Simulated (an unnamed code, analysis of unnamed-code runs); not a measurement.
## H_i (bond centre, by S) (0) in a 56-atom cell of Al2ZnS4 (Fd-3m)

Wanted: the geometry of H_i (bond centre, by S) at charge 0 in Al2ZnS4 (Fd-3m), and the states that it brings. We take a cell of 56 host atoms with 1 H put in.

Main program and level: unnamed code; plane-wave PAW DFT, PBEsol; relaxation and single points of a defect supercell.

## (1) Starting point

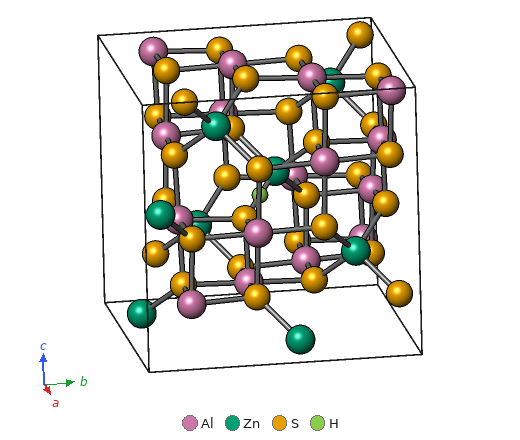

The starting structure, seen slightly off an axis (aluminium pink, zinc teal, sulfur orange, hydrogen green).

The cell holds 57 atoms: 16 Al, 8 Zn, 32 S and 1 H. Cell: a = 9.974 Å, b = 9.974 Å, c = 9.974 Å, α = 90.0°, β = 90.0°, γ = 90.0°. It derives from Al2ZnS4 (space group Fd-3m). Nearest the centre at fractional (0.317, 0.683, 0.683): H57 at 0.00 Å, S26 at 1.16 Å, Zn18 at 1.16 Å, S34 at 2.92 Å, S54 at 2.92 Å, S50 at 2.92 Å, Al12 at 3.18 Å, Al1 at 3.18 Å.

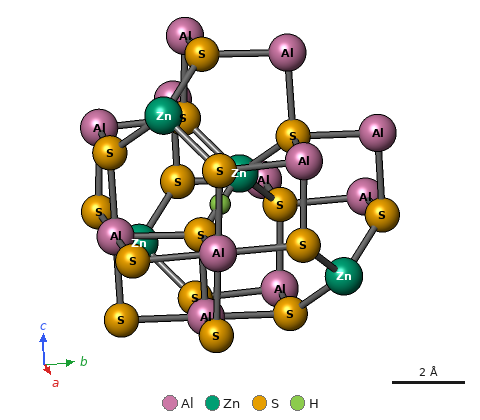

The atoms within 5 Å of the centre.

Known beforehand: the electronic dielectric constant, 6.54, and the static one, 11.03, from a response run on this crystal (DFPT, PBEsol) at that run's own cell.

The cell's shortest repeat is 10.0 Å.

The run is spin-polarised, with the moment locked to 1 μB.

## (2) Geometry, PBEsol

Each atom starts 0.05 Å or so off its site in a random direction: a symmetric start keeps its symmetry, and would miss off-centre moves and Jahn–Teller distortions. Forces are taken at the zone centre alone. The electron count is odd, so at least one spin is unpaired; this run locks the moment at 1 μB.

q0_M1.relax_smeared/input.yaml

```yaml
crystal:
  lattice:
    - [9.97351626, 0.0, 0.0]
    - [0.0, 9.97351626, 0.0]
    - [0.0, 0.0, 9.97351626]
  atoms:
    - { symbol: Al, position: [0.375, 0.375, 0.625] }
    - { symbol: Al, position: [0.375, 0.875, 0.125] }
    - { symbol: Al, position: [0.875, 0.375, 0.125] }
    - { symbol: Al, position: [0.875, 0.875, 0.625] }
    - { symbol: Al, position: [0.375, 0.125, 0.875] }
    - { symbol: Al, position: [0.375, 0.625, 0.375] }
    - { symbol: Al, position: [0.875, 0.125, 0.375] }
    - { symbol: Al, position: [0.875, 0.625, 0.875] }
    - { symbol: Al, position: [0.125, 0.125, 0.625] }
    - { symbol: Al, position: [0.125, 0.625, 0.125] }
    - { symbol: Al, position: [0.625, 0.125, 0.125] }
    - { symbol: Al, position: [0.625, 0.625, 0.625] }
    - { symbol: Al, position: [0.125, 0.375, 0.875] }
    - { symbol: Al, position: [0.125, 0.875, 0.375] }
    - { symbol: Al, position: [0.625, 0.375, 0.375] }
    - { symbol: Al, position: [0.625, 0.875, 0.875] }
    - { symbol: Zn, position: [0.25, 0.25, 0.25] }
    - { symbol: Zn, position: [0.25, 0.75, 0.75] }
    - { symbol: Zn, position: [0.75, 0.25, 0.75] }
    - { symbol: Zn, position: [0.75, 0.75, 0.25] }
    - { symbol: Zn, position: [0.0, 0.0, 0.0] }
    - { symbol: Zn, position: [0.0, 0.5, 0.5] }
    - { symbol: Zn, position: [0.5, 0.0, 0.5] }
    - { symbol: Zn, position: [0.5, 0.5, 0.0] }
    - { symbol: S, position: [0.38407402, 0.11592598, 0.11592598] }
    - { symbol: S, position: [0.38407402, 0.61592598, 0.61592598] }
    - { symbol: S, position: [0.88407402, 0.11592598, 0.61592598] }
    - { symbol: S, position: [0.88407402, 0.61592598, 0.11592598] }
    - { symbol: S, position: [0.36592598, 0.36592598, 0.86592598] }
    - { symbol: S, position: [0.36592598, 0.86592598, 0.36592598] }
    - { symbol: S, position: [0.86592598, 0.36592598, 0.36592598] }
    - { symbol: S, position: [0.86592598, 0.86592598, 0.86592598] }
    - { symbol: S, position: [0.38407402, 0.38407402, 0.38407402] }
    - { symbol: S, position: [0.38407402, 0.88407402, 0.88407402] }
    - { symbol: S, position: [0.88407402, 0.38407402, 0.88407402] }
    - { symbol: S, position: [0.88407402, 0.88407402, 0.38407402] }
    - { symbol: S, position: [0.36592598, 0.13407402, 0.63407402] }
    - { symbol: S, position: [0.36592598, 0.63407402, 0.13407402] }
    - { symbol: S, position: [0.86592598, 0.13407402, 0.13407402] }
    - { symbol: S, position: [0.86592598, 0.63407402, 0.63407402] }
    - { symbol: S, position: [0.13407402, 0.36592598, 0.63407402] }
    - { symbol: S, position: [0.13407402, 0.86592598, 0.13407402] }
    - { symbol: S, position: [0.63407402, 0.36592598, 0.13407402] }
    - { symbol: S, position: [0.63407402, 0.86592598, 0.63407402] }
    - { symbol: S, position: [0.13407402, 0.13407402, 0.86592598] }
    - { symbol: S, position: [0.13407402, 0.63407402, 0.36592598] }
    - { symbol: S, position: [0.63407402, 0.13407402, 0.36592598] }
    - { symbol: S, position: [0.63407402, 0.63407402, 0.86592598] }
    - { symbol: S, position: [0.11592598, 0.38407402, 0.11592598] }
    - { symbol: S, position: [0.11592598, 0.88407402, 0.61592598] }
    - { symbol: S, position: [0.61592598, 0.38407402, 0.61592598] }
    - { symbol: S, position: [0.61592598, 0.88407402, 0.11592598] }
    - { symbol: S, position: [0.11592598, 0.11592598, 0.38407402] }
    - { symbol: S, position: [0.11592598, 0.61592598, 0.88407402] }
    - { symbol: S, position: [0.61592598, 0.11592598, 0.88407402] }
    - { symbol: S, position: [0.61592598, 0.61592598, 0.38407402] }
  supercell: [1, 1, 1]
  defects:
    - { interstitial: { symbol: H, position: [0.317188, 0.682812, 0.682812] } }
basis:
  ecutwfc: 420
  xc_grid: 2
hamiltonian:
  xc: pbesol
  pseudopotentials: { kind: paw, paw: { folder: soft_1 }, xc_functional: pbe }
kpoints:
  mp_grid: { grid: [1, 1, 1] }
magnetization:
  spin_polarized: true
  initial_magnetization: 1
  spin_locking: { lock_magnetization: hard }
scf:
  occupations: { method: fermi_dirac, width: 0.01 }
  max_iter: 60
output:
  forces: true
  charged_corrections: { epsilon: 6.54, static_epsilon: 11.03 }
relax:
  f_tol: 0.01
  max_steps: 80
  random_displacement: { amplitude: 0.05, seed: 2321 }
checkpoint:
  write: "../q0_M1.relax_smeared.run"
  compress: false
  write_wavefunctions: true
  write_every: 100000
```

Started as:

```bash
> dft run input.yaml --threads 4 --pin off --max-ram 7536MiB --backend cpu --events-out ev --progress --plain --runs-dir out
```

Numbers of over 12 decimals in the logs are rounded to 6 here.

Log:

```text
[... repeated set-up lines and file paths are left out, and long positions are rounded to six places ...]
Engine: dft, aarch64-unknown-linux-gnu
Pseudopotentials: kind: paw
Pseudopotential: Al, paw, valence charge 3, recommended cutoff 420 eV (normal), soft_1/Al.paw
Pseudopotential: Zn, paw, valence charge 12, recommended cutoff 420 eV (normal), soft_1/Zn.paw
Pseudopotential: S, paw, valence charge 6, recommended cutoff 420 eV (normal), soft_1/S.paw
Pseudopotential: H, paw, valence charge 1, recommended cutoff 420 eV (normal), soft_1/H.paw
Functional definition: PBEsol
  exchange = pbesol_x
  correlation = pbesol_c
Crystal: 57 atoms, lattice volume = 992.076 Å³
Basis set: ecut = 420 eV, 19381 PW (Γ), exchange–correlation on 144×144×144 points (8 copies of the dense FFT grid, shifted against one another)
Bands: 226, of which v1, the nominal top of the filled ones, is band 169 counted from 1 (168 counted from 0)
Symmetry: 1 space group operations
k-points: 1
Non-local potential: Al, projectors of the file, l = 0: 2, l = 1: 2, l = 2: 1
Non-local potential: Zn, projectors of the file, l = 0: 2, l = 1: 2, l = 2: 3, l = 3: 1
Non-local potential: S, projectors of the file, l = 0: 2, l = 1: 2, l = 2: 1
Non-local potential: H, projectors of the file, l = 0: 2, l = 1: 1
PAW form: soft (Blöchl's): semilocal exchange-correlation on the pseudo side does not see the compensation charge
PAW frozen core: Al, regenerated for the run's functional, and the local potential with it (the file was generated under x = pbe(κ = 0.804, μ = 0.219515), c = pbe(β = 0.066725))
PAW frozen core: Zn, regenerated for the run's functional, and the local potential with it (the file was generated under x = pbe(κ = 0.804, μ = 0.219515), c = pbe(β = 0.066725))
PAW frozen core: S, regenerated for the run's functional, and the local potential with it (the file was generated under x = pbe(κ = 0.804, μ = 0.219515), c = pbe(β = 0.066725))
PAW one-centre angular grid: Al, 110 points (default); XC on 64 Gauss nodes
PAW one-centre angular grid: Zn, 590 points (default); XC on 64 Gauss nodes
PAW one-centre angular grid: S, 110 points (default); XC on 64 Gauss nodes
PAW one-centre angular grid: H, 110 points (default); XC on 64 Gauss nodes
Initial density: superposition of atomic densities (chi_scale 0.1, normalization cell, long waves kept (reshape's long-wave potential 0.09 eV rms))
Starting moments: Σ|m| = 1 μB on 57 of 57 sites
Initial wavefunctions: pseudopotential atomic-orbital guess
Functional: x = pbesol(κ = 0.804, μ = 0.123457), c = pbesol(β = 0.046)
SCF iter   1: F=—  HF=-63028.914736 eV  |F-HF|=—  |Δ(HF+E_count)|=         —  Δρ=2.63e-2 (↑2.52e-2 ↓2.63e-2)  dr2=1.99e1  dr2_m=1.06e-2  M=1.000 μB ∫|m|=1.003 μB  β_m=0.30  ethr=3.10e-3  ⟨swp⟩=11.0  Hψ=3020  notcnv=0  defer=55
preconditioner: auto → Resta (q_TF=auto, 2.279 Å⁻¹)  ε∞=4.7  [insulator: Δε(μ)=0.167 eV  Ē_g=11.226 eV  σ=0.010 eV  W_gap=1.00  n_scr=202 (ndim 8)  ℏωp=21.6 eV  f_vac=0.000  D(μ)=0.05/eV (n_scr^D=0)  ε∞_Penn≈4.7]
spin=Collinear: Resta preconditioning applied to the charge; magnetization (m = ρ↑ − ρ↓) channel mixes plain (no charge-response kernel on spin).
SCF iter   2: F=—  HF=-63025.186071 eV  |F-HF|=—  |Δ(HF+E_count)|=    3.73e0  Δρ=1.58e-2 (↑1.51e-2 ↓1.58e-2)  dr2=8.07e0  dr2_m=6.60e-3  M=1.000 μB ∫|m|=1.007 μB  β_m=0.50  ethr=3.10e-3  ⟨swp⟩=2.0  Hψ=801  notcnv=0  defer=101
SCF iter   3: F=—  HF=-63022.857259 eV  |F-HF|=—  |Δ(HF+E_count)|=    2.33e0  Δρ=5.61e-3 (↑5.33e-3 ↓5.61e-3)  dr2=9.12e-1  dr2_m=1.05e-3  M=1.000 μB ∫|m|=1.035 μB  β_m=0.52  ethr=2.39e-3  ⟨swp⟩=2.5  Hψ=790  notcnv=0  defer=102
SCF iter   4: F=—  HF=-63022.675558 eV  |F-HF|=—  |Δ(HF+E_count)|=   1.82e-1  Δρ=2.36e-3 (↑2.36e-3 ↓2.17e-3)  dr2=1.29e-1  dr2_m=1.02e-3  M=1.000 μB ∫|m|=1.056 μB  β_m=0.76  ethr=2.71e-4  ⟨swp⟩=3.0  Hψ=1012  notcnv=0  defer=102
SCF iter   5: F=—  HF=-63022.688257 eV  |F-HF|=—  |Δ(HF+E_count)|=   1.27e-2  Δρ=8.85e-4 (↑8.85e-4 ↓5.36e-4)  dr2=2.59e-2  dr2_m=9.19e-4  M=1.000 μB ∫|m|=1.068 μB  β_m=0.68  ethr=3.84e-5  ⟨swp⟩=3.5  Hψ=1009  notcnv=0  defer=102
SCF iter   6: F=—  HF=-63022.686445 eV  |F-HF|=—  |Δ(HF+E_count)|=   1.81e-3  Δρ=4.02e-4 (↑4.02e-4 ↓2.88e-4)  dr2=3.39e-3  dr2_m=1.09e-4  M=1.000 μB ∫|m|=1.067 μB  β_m=0.66  ethr=7.69e-6  ⟨swp⟩=3.5  Hψ=979  notcnv=0  defer=102
SCF iter   7: F=—  HF=-63022.686667 eV  |F-HF|=—  |Δ(HF+E_count)|=   2.22e-4  Δρ=2.20e-4 (↑2.20e-4 ↓1.60e-4)  dr2=1.41e-3  dr2_m=4.37e-5  M=1.000 μB ∫|m|=1.068 μB  β_m=0.71  ethr=1.00e-6  ⟨swp⟩=3.0  Hψ=792  notcnv=0  defer=102
SCF iter   8: F=—  HF=-63022.687599 eV  |F-HF|=—  |Δ(HF+E_count)|=   9.32e-4  Δρ=6.49e-5 (↑6.49e-5 ↓5.58e-5)  dr2=1.51e-4  dr2_m=1.06e-6  M=1.000 μB ∫|m|=1.068 μB  β_m=0.80  ethr=4.20e-7  ⟨swp⟩=3.0  Hψ=759  notcnv=0  defer=102
SCF iter   9: F=—  HF=-63022.687682 eV  |F-HF|=—  |Δ(HF+E_count)|=   8.34e-5  Δρ=2.20e-5 (↑2.20e-5 ↓1.50e-5)  dr2=1.18e-5  dr2_m=4.53e-7  M=1.000 μB ∫|m|=1.068 μB  β_m=0.85  ethr=4.48e-8  ⟨swp⟩=3.0  Hψ=732  notcnv=0  defer=102
SCF iter  10: F=—  HF=-63022.687689 eV  |F-HF|=—  |Δ(HF+E_count)|=   6.98e-6  Δρ=1.50e-5 (↑1.50e-5 ↓1.42e-5)  dr2=4.66e-6  dr2_m=2.23e-8  M=1.000 μB ∫|m|=1.068 μB  β_m=0.76  ethr=7.42e-10  ⟨swp⟩=5.0  Hψ=1702  notcnv=0
SCF iter  11: F=-63022.687687 eV  HF=-63022.687689 eV  |F-HF|=1.26e-6  |Δ(HF+E_count)|=   7.98e-7  Δρ=7.31e-6 (↑7.31e-6 ↓7.20e-6)  dr2=1.13e-6  dr2_m=2.60e-9  M=1.000 μB ∫|m|=1.068 μB  ethr=7.42e-10  ⟨swp⟩=5.0  Hψ=1476  notcnv=0
SCF 1 converged in 11 iterations: F = -63022.687687 eV  dr2 = 1.13e-6
  greatest PAW one-centre occupation: 0.985 electrons in one spin orbital (limit 2), on the Zn atom at site 17 (counted from 0), in its partial waves of l = 2
relax step   1: F+E_penalty+E_count = -63022.68768736 eV  Δ(F+E_penalty+E_count) = +0.000e0 eV  max|allowed force component| = 9.306e0 eV/Å  Δτ_max = 0.0000 Å  (11 SCF iters, dr2 threshold 2.50e-6 eV, accepted)
[... the SCF cycles and remarks between the steps are left out from here to the last step ...]
relax step   2: F+E_penalty+E_count = -63025.85180101 eV  Δ(F+E_penalty+E_count) = -3.164e0 eV  max|allowed force component| = 4.372e0 eV/Å  Δτ_max = 0.1805 Å  (6 SCF iters, dr2 threshold 1.00e-4 eV, accepted)
relax step   3: F+E_penalty+E_count = -63027.50873456 eV  Δ(F+E_penalty+E_count) = -1.657e0 eV  max|allowed force component| = 1.612e0 eV/Å  Δτ_max = 0.1915 Å  (6 SCF iters, dr2 threshold 1.00e-4 eV, accepted)
relax step   4: F+E_penalty+E_count = -63027.93998538 eV  Δ(F+E_penalty+E_count) = -4.313e-1 eV  max|allowed force component| = 3.978e-1 eV/Å  Δτ_max = 0.1971 Å  (6 SCF iters, dr2 threshold 1.00e-4 eV, accepted)
relax step   5: F+E_penalty+E_count = -63027.98528058 eV  Δ(F+E_penalty+E_count) = -4.530e-2 eV  max|allowed force component| = 8.488e-2 eV/Å  Δτ_max = 0.1400 Å  (7 SCF iters, dr2 threshold 9.89e-6 eV, accepted)
relax step   6: F+E_penalty+E_count = -63027.98900445 eV  Δ(F+E_penalty+E_count) = -3.724e-3 eV  max|allowed force component| = 6.247e-2 eV/Å  Δτ_max = 0.0328 Å  (7 SCF iters, dr2 threshold 4.50e-7 eV, accepted)
relax step   7: F+E_penalty+E_count = -63027.98950377 eV  Δ(F+E_penalty+E_count) = -4.993e-4 eV  max|allowed force component| = 4.174e-2 eV/Å  Δτ_max = 0.0130 Å  (7 SCF iters, dr2 threshold 2.44e-7 eV, accepted)
relax step   8: F+E_penalty+E_count = -63027.98986309 eV  Δ(F+E_penalty+E_count) = -3.593e-4 eV  max|allowed force component| = 5.993e-3 eV/Å  Δτ_max = 0.0173 Å  (5 SCF iters, dr2 threshold 7.78e-7 eV, accepted)
iter 1 solved again at ethr=9.61e-11 eV; its pass at ethr=3.10e-3 eV (dr2=3.24e-7 eV) is discarded
SCF iter   1: F=—  HF=-63027.989863 eV  |F-HF|=—  |Δ(HF+E_count)|=         —  Δρ=3.11e-6 (↑2.98e-6 ↓3.11e-6)  dr2=3.24e-7  dr2_m=1.60e-9  M=1.000 μB ∫|m|=1.093 μB  β_m=0.30  ethr=9.61e-11  ⟨swp⟩=1.0  Hψ=1254  notcnv=0  defer=98
SCF iter   2: F=—  HF=-63027.989863 eV  |F-HF|=—  |Δ(HF+E_count)|=   6.94e-8  Δρ=1.30e-6 (↑1.30e-6 ↓1.23e-6)  dr2=1.12e-7  dr2_m=9.56e-10  M=1.000 μB ∫|m|=1.093 μB  β_m=0.36  ethr=9.61e-11  ⟨swp⟩=2.0  Hψ=557  notcnv=0  defer=98
iter 3 did not close the SCF: its close was put off for a magnetic moment that had not settled (scf_convergence_deferred on its scf_iter line)
SCF iter   3: F=-63027.989863 eV  HF=-63027.989863 eV  |F-HF|=4.74e-9  |Δ(HF+E_count)|=   8.31e-9  Δρ=9.03e-7 (↑9.03e-7 ↓8.26e-7)  dr2=5.16e-8  dr2_m=4.48e-10  M=1.000 μB ∫|m|=1.093 μB  β_m=0.68  ethr=2.97e-11  ⟨swp⟩=4.0  Hψ=1207  notcnv=0
SCF iter   4: F=-63027.989863 eV  HF=-63027.989863 eV  |F-HF|=8.73e-11  |Δ(HF+E_count)|=   1.52e-8  Δρ=1.99e-7 (↑1.99e-7 ↓1.96e-7)  dr2=1.92e-9  dr2_m=4.24e-12  M=1.000 μB ∫|m|=1.093 μB  ethr=1.53e-11  ⟨swp⟩=2.0  Hψ=1414  notcnv=0
SCF 9 converged in 4 iterations: F = -63027.989863 eV  dr2 = 1.92e-9
relax step   9: F+E_penalty+E_count = -63027.98986333 eV  Δ(F+E_penalty+E_count) = -2.412e-7 eV  max|allowed force component| = 6.013e-3 eV/Å  Δτ_max = 0.0000 Å  (4 SCF iters, accepted)
NSCF: frozen V_eff on 1 k-points
the band table was solved once a step of the walk had ended and its energy, with any forces and stress, was formed, with the checks that follow a solve (2252 applications of the Hamiltonian). They found nothing against the state; [...]
SCF converged after 4 iterations
Magnetization: 1.0000 μB (169.0000 up, 168.0000 down)
Absolute magnetization: 1.1036 μB (∫|ρ↑−ρ↓|, with the PAW one-centre terms)
Spin contamination: 0.0013 ħ² per cell (⟨S²⟩ above its minimum at these occupations)
Per-site moments (μB) at R_I (Å): [(0.00255262, 0.971759), (0.00278187, 0.980033), (0.00136989, 0.989937), [... 54 left out ...]
Free energy (F): -63027.989863 eV
Harris-Foulkes:  -63027.989863 eV  (|F-HF|=8.73e-11)
Internal energy: -63027.989863 eV  (E = F + TS)
E sigma→0 (E₀):  -63027.989863 eV
Fermi energy:    8.202921 (↑ 8.241669, ↓ 7.280620) eV
--- Per-component energies (eV) ---
  E_band       = 311.105343
  E_kinetic    = 5030.479745
  E_local      = -22229.654596  (includes V_loc(G=0)·N_el)
  E_nonlocal   = 7816.351444
  E_hartree    = 8498.539292
  E_xc         = -4085.230720
  E_vxc        = -3587.570267  (∫ρ·V_xc dr)
  E_paw        = -41135.227922  (= ΣΔE_a)
  E_vpaw       = -3715.574209  (= ΣTr[D̂ρ^β])
  E_aug_tail   = -0.002788  (compensation charges beyond the density's cutoff)
  E_ewald      = -16931.911770
  E_core_change = 8.667452  (= ΣΔE_core)
  E_smearing   = -0.000000  (= −TS)
  E_closure    = 0.000000  (closes the sum)
  Σ components = -63027.989863   (vs F -63027.989863, Δ=0.00e0)
--- Forces (eV/Å), atoms counted from 1 ---
  atom   1  Al    -0.00034555     0.00436692    -0.00137533
  atom   2  Al    -0.00064388     0.00228873    -0.00196403
  [... 3 atoms left out ...]
  atom   6  Al    -0.00049657    -0.00190154     0.00601288
  [... 5 atoms left out ...]
  atom  12  Al    -0.00350617     0.00082355     0.00155878
  [... 5 atoms left out ...]
  atom  18  Zn    -0.00063274     0.00053491    -0.00129766
  [... 7 atoms left out ...]
  atom  26  S     -0.00370659     0.00280575    -0.00091206
  [... 7 atoms left out ...]
  atom  34  S      0.00056062    -0.00018659     0.00069295
  [... 13 atoms left out ...]
  atom  48  S     -0.00089715    -0.00025675     0.00094516
  [... 1 atom left out ...]
  atom  50  S      0.00064927     0.00094559     0.00020761
  [... 3 atoms left out ...]
  atom  54  S      0.00085126    -0.00017154     0.00144581
  [... 2 atoms left out ...]
  atom  57  H      0.00124868    -0.00152418    -0.00235348
  max |Σ_I F_I| component: 2.22e-5 eV/Å
--- Band table (eV) ---
  k-point 0 ↑: bands = ["-7.7631", "-7.2125", "-6.9301", "-6.9294", [... 218 left out ...] "13.5497", "13.5505", "13.5693", "13.5891"]
  k-point 0 ↓: bands = ["-7.7318", "-7.1253", "-6.9144", "-6.9139", [... 218 left out ...] "13.5690", "13.5716", "13.5858", "13.6264"]
--- Relaxed structure (9 steps of the walk, 9 accepted, 0 SCFs on fresh bases) ---
  F+E_penalty+E_count = -63027.98986333 eV   max|allowed force component| = 6.013e-3 eV/Å
  atoms:
    - { symbol: Al, position: [0.378738, 0.364529, 0.621857] }
    - { symbol: Al, position: [0.376250, 0.877351, 0.127811] }
    [... 3 atoms left out ...]
    - { symbol: Al, position: [0.378666, 0.621396, 0.365012] }
    [... 5 atoms left out ...]
    - { symbol: Al, position: [0.635460, 0.621228, 0.621769] }
    [... 5 atoms left out ...]
    - { symbol: Zn, position: [0.214444, 0.785611, 0.786178] }
    [... 7 atoms left out ...]
    - { symbol: S, position: [0.400388, 0.599633, 0.600193] }
    [... 7 atoms left out ...]
    - { symbol: S, position: [0.384864, 0.889616, 0.890069] }
    [... 13 atoms left out ...]
    - { symbol: S, position: [0.633523, 0.633599, 0.863699] }
    [... 1 atom left out ...]
    - { symbol: S, position: [0.110539, 0.889417, 0.615668] }
    [... 3 atoms left out ...]
    - { symbol: S, position: [0.110439, 0.615154, 0.889976] }
    [... 2 atoms left out ...]
    - { symbol: H, position: [0.315704, 0.685065, 0.686602] }
```

The job ended after 84 s (4 threads of Arm Neoverse V2, shared host; peak memory 1.6 GiB; 5.4 min of CPU time).

The steps of the relaxation:

```
step  energy less that of the first step (eV)  largest force component (eV/Å)
   1                                   0.0000                          9.3065
   2                                  -3.1641                          4.3720
   3                                  -4.8210                          1.6116
   4                                  -5.2523                          0.3978
   5                                  -5.2976                          0.0849
   6                                  -5.3013                          0.0625
   7                                  -5.3018                          0.0417
   8                                  -5.3022                          0.0060
   9                                  -5.3022                          0.0060
```

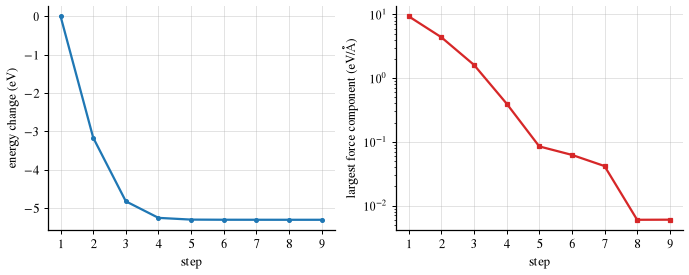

Energy and largest force along the relaxation.

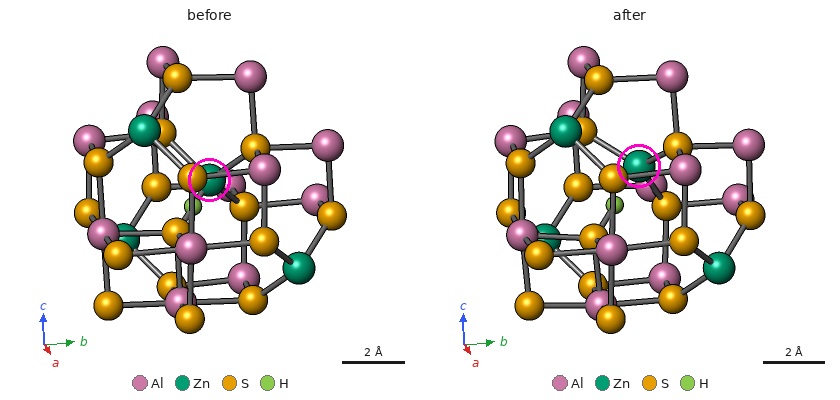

Before and after: the atoms that start within 5 Å of the centre. Zn18, which moves most, is ringed if it is among them.

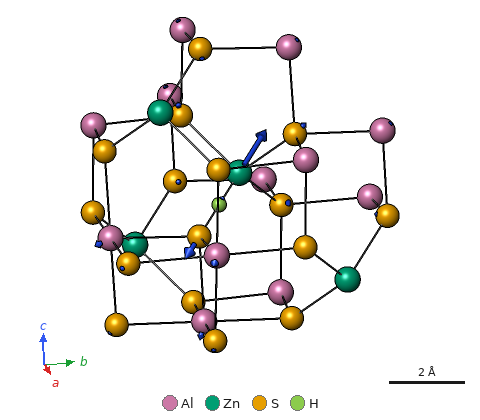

Displacements in the relaxation from the typed sites near the centre, exaggerated, the mean shift taken out; the longest in the cell stands for 0.62 Å.

The atoms that moved most (Å, from the sites as typed, ahead of the random displacement, the mean shift of all atoms taken out):

```
atom      dx      dy      dz  length
Zn18  -0.357   0.358   0.358   0.620
 S26   0.160  -0.160  -0.160   0.277
Al12   0.102  -0.035  -0.035   0.113
 Al1   0.035  -0.102  -0.034   0.113
 Al6   0.034  -0.033  -0.102   0.113
 S34   0.005   0.058   0.057   0.081
 S54  -0.058  -0.005   0.056   0.081
 S50  -0.057   0.056  -0.005   0.080
```

The largest force component ends at 0.0060 eV/Å, within the tolerance of 0.01 eV/Å. The energy fell by 5.30 eV, counted from the randomly displaced start.

Neighbours of H57 at the end:

```
atom  distance (Å)
 S26         1.477
Zn18         1.735
 S34         2.959
 S54         2.965
 S50         2.973
Al12         3.316
 Al1         3.321
 Al6         3.329
```

[end of part 1 of 2]

[Logs are printed without paths, hosts, clocks, repeated set-up lines and the standing remarks that a program may print on its own settings, such as how far it seeks lower states.]

[Hosts, paths, dates, database ids (printed as entryN), source tags and the programs' standing remarks are cut or masked in the printed files.]

[A defect's name tells the site on which it was built; relaxed atoms can leave that site.]

[For some hosts the program warned that the k-mesh of the response run may be too coarse for force constants and the static dielectric constant; such warnings are not shown here.]
